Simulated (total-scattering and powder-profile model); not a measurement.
# Distances between atoms in BaCoS₂: the function G(r)

BaCoS₂ in the orthorhombic space group Cmme; a = 6.441 Å, b = 6.493 Å and c = 8.941 Å. Total scattering of X-rays by this structure would give the G(r) below, computed and cut at Q = 27 Å⁻¹.

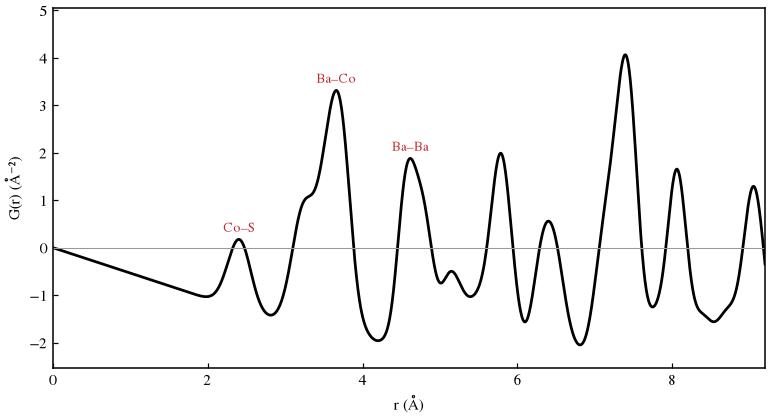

Co–S pairs make the first peak, at 2.40 Å. In the structure Co has one S neighbour at 2.29 Å. Co–S pairs at 2.43 Å lie under the same peak or beside it. Next come Ba–S pairs at 3.12 Å and S–S pairs at 3.23 Å. With X-rays a pair counts by the product of its electrons: Ba–Ba weighs 12 times as much as S–S. Below the first distance there are no pairs, so G(r) falls along −4πρ₀r, here with ρ₀ = 0.043 atoms/Å³.
